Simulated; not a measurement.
# WSi2 with a W vacancy: unfolded bands, part 3 of 3

How much of the parent's band structure survives the defect in WSi2 with a W vacancy? Spin–orbit coupling is left out of the bands throughout.

DFT, r2SCAN, plane-wave PAW, default files, scalar-relativistic.

So far. Step 2 (The host crystal): The run ends at a pressure of -1.18 GPa, with forces up to 0.071 eV/Å.

## 4. Unfolding onto the small cell (continued)

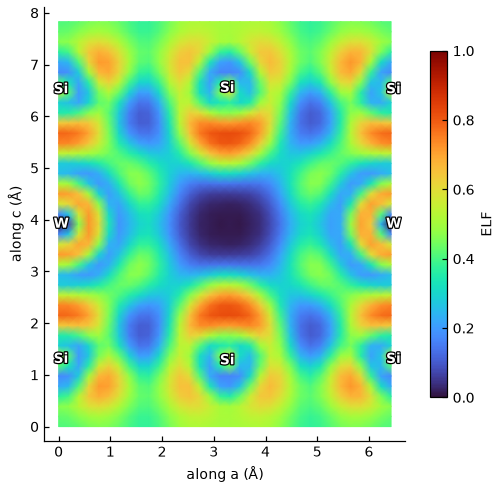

ELF in the ac plane at fractional y = 0.750, through the centre, with atoms of W and Si within 0.45 Å of it. It is the smooth field of the valence electrons, not physical close to the nuclei.

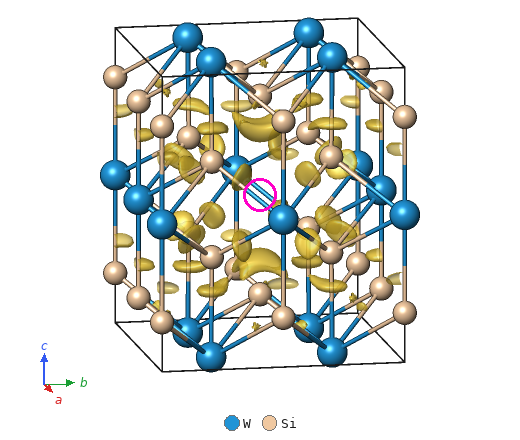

Surface of ELF = 0.74. A ring marks the centre wherever it is empty.

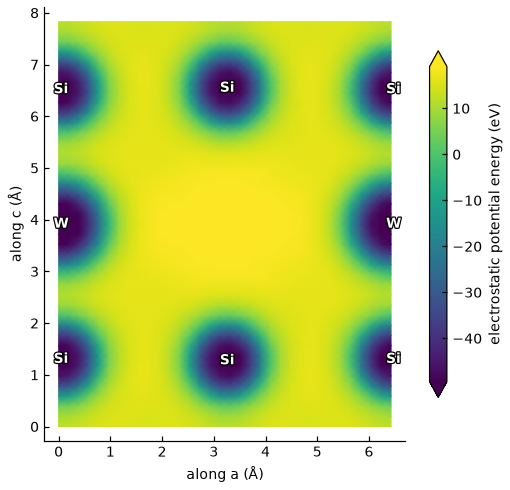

Electrostatic potential energy in the ac plane at fractional y = 0.750, through the centre, with atoms of W and Si within 0.45 Å of it. With pseudopotentials it is smooth inside the atoms' cores, unlike the true potential.

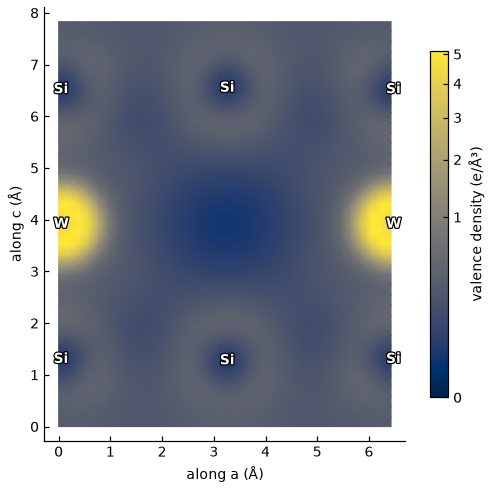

Valence density in the ac plane at fractional y = 0.750, through the centre, with atoms of W and Si within 0.45 Å of it. It is the smooth field of the valence electrons, not physical close to the nuclei. The colour scale is stretched toward low values.

Recipe: projected DOS times atomic cross section and asymmetry factor (linear light, 30° from the polarisation), occupied states only, Fermi edge at 300 K, a Lorentzian width of 0.1 eV growing by 0.03 eV per eV of binding energy, and a resolution of 0.6 eV. Curves are cut 10 eV under the photon energy, above any shell that the free atom's threshold puts out of reach, or at the lower edge of the window: 11.2 eV at 21.2 eV, 16.1 eV at 100 eV, 16.1 eV at 400 eV, 16.1 eV at 1486.7 eV and 16.1 eV at 9251.7 eV. A star in tables and legends marks shells that hold the states left over by the projection (1.8 % of the filled ones), a stand-in for orbitals that the files don't project on. Matrix elements of the solid and inelastic losses aren't modelled, nor non-dipole terms, which matter above 3 keV.

Share of each shell in the spectrum's area (%), by photon energy:

| shell | 21.2 eV | 100 eV | 400 eV | 1486.7 eV | 9251.7 eV |
| --- | --- | --- | --- | --- | --- |
| Si 3s | 1.6 | 21.1 | 33.7 | 17.1 | 18.4 |
| Si 3p | 3.3 | 38.2 | 31.7 | 4.5 | 0.6 |
| W 6s | 0.0 | 0.4 | 1.5 | 1.5 | 7.2 |
| W 5d | 94.5 | 40.1 | 32.9 | 76.4 | 72.4 |

Cross sections used, in Mb an electron:

| shell | 21.2 eV | 100 eV | 400 eV | 1486.7 eV | 9251.7 eV |
| --- | --- | --- | --- | --- | --- |
| Si 3s | 0.13 | 0.076 | 0.0078 | 5.3e-4 | 4.8e-6 |
| Si 3p | 0.15 | 0.070 | 0.0038 | 8.8e-5 | 1.4e-7 |
| W 6s | 0.033 | 0.0091 | 0.0018 | 2.4e-4 | 9.4e-6 |
| W 5d | 5.5 | 0.074 | 0.0069 | 0.0015 | 1.2e-5 |

States with weight above 0.08 nearest the zero at Γ of the zone, within the window kept, -8.9 to 3.9 eV (levels that the program groups as degenerate share a row):

| E (eV) | weight, total |
| --- | --- |
| -3.44 | 0.98 |
| -3.31 | 0.48 |
| -2.98 | 0.35 |
| -2.59 | 1.15 |
| -1.80 | 0.34 |
| -1.57 | 0.41 |
| -0.86 | 0.18 |
| 0.93 | 0.51 |
| 2.39 | 0.14 |
| 3.28 | 0.36 |

States with weight above 0.08 nearest the zero at X of the zone, within the window kept, -8.9 to 3.9 eV (levels that the program groups as degenerate share a row):

| E (eV) | weight, total |
| --- | --- |
| -2.98 | 0.77 |
| -1.80 | 0.10 |
| -1.55 | 0.98 |
| 2.39 | 0.22 |
| 3.23 | 0.21 |
| 3.28 | 0.32 |
| 3.44 | 0.34 |
| 3.45 | 0.50 |
| 3.49 | 0.17 |
| 3.62 | 0.27 |

States with weight above 0.08 nearest the zero at P of the zone, within the window kept, -8.9 to 3.9 eV (levels that the program groups as degenerate share a row):

| E (eV) | weight, total |
| --- | --- |
| -2.86 | 0.47 |
| -2.79 | 0.49 |
| -2.46 | 0.14 |
| -2.23 | 0.88 |
| -2.21 | 0.58 |
| -2.07 | 0.10 |
| -1.25 | 0.17 |
| -0.67 | 0.17 |
| 0.78 | 0.49 |
| 1.34 | 0.31 |

States with weight above 0.08 nearest the zero at N of the zone, within the window kept, -8.9 to 3.9 eV (levels that the program groups as degenerate share a row):

| E (eV) | weight, total |
| --- | --- |
| -2.64 | 0.25 |
| -2.46 | 0.41 |
| -2.38 | 0.10 |
| -1.53 | 0.12 |
| -1.25 | 0.21 |
| -1.06 | 0.18 |
| -0.67 | 0.10 |
| -0.22 | 0.25 |
| -0.04 | 0.21 |
| 1.29 | 0.20 |

The largest force component on a free atom is 0.038 eV/Å, a little over the usual target of 0.03 eV/Å. At the Fermi level the DOS is 3.53 states/eV a cell, and on the broadened curves W 5d holds 50 % of the total there.

## 5. Summary of results

| Property | Result |
| --- | --- |
| least gap of the main run, on its meshes and path | under 0.05 eV or none |
| weight of the stored levels near the edges (6 eV each way at most) held by levels of under half a state | 62 %, in 26.3 levels a point |
| strongest listed peak within 13 eV of the zero, at 1486.7 eV | 2.4 eV binding, mostly W 5d |
| strongest listed peak within 13 eV of the zero, at 21.2 eV | 2.4 eV binding, mostly W 5d |
| W 5d centre of the filled part | -3.47 eV (5.4 states an atom) |

**Reading.** In WSi2 with a W vacancy, 19 % of the unfolded weight of the stored levels near the edges (6 eV each way at most) lies in levels of weight 0.8 or more, which follow one band of the small cell, and 62 % in levels under 0.5 (counting the strongest levels, 40 or so a point); close or degenerate levels can share a band's weight without a visible splitting, and the cell has no clear gap on its mesh. At 21.2 eV the valence spectrum has its highest listed peak within 10.8 eV at 2.4 eV (W 5d). At 1486.7 eV the valence spectrum has its highest listed peak within 15.7 eV at 2.4 eV (W 5d). The shell named is the one with most of the intensity, cross sections included, not always the one with most states there. Spin–orbit coupling is left out, which matters for the heavy atoms here. Point labels of the unfolded spectra are those of the small cell's ideal zone; band tables of other cells use their own zones, and a strained cell shifts the points a little. One cell of 23 atoms and one direction of each star were sampled; over many such cells the split levels would merge into broadened bands.

Measured cost of this study's runs, whether or not they are used above (r2SCAN, cutoff 500 eV), all on 4 threads of AMD EPYC 7B13 (Zen 3), shared host:

| run | formula | atoms | k-mesh | wall time |
| --- | --- | --- | --- | --- |
| SCF | Si2W | 3 | 10×10×10 | 2.3 s |
| relaxation of atoms | Si16W7 | 23 | 6×6×4 | 54 s |
| SCF, states at listed k-points and DOS | Si16W7 | 23 | 6×6×4 | 58 s |

[Hosts, paths, dates, database ids (printed as entryN), source tags and the programs' standing remarks are cut or masked in the printed files.]

[Maps of the electrostatic potential energy from the program leave out the sawtooth potential of an applied field or a dipole correction, so their vacuum need not be flat; work functions include it.]
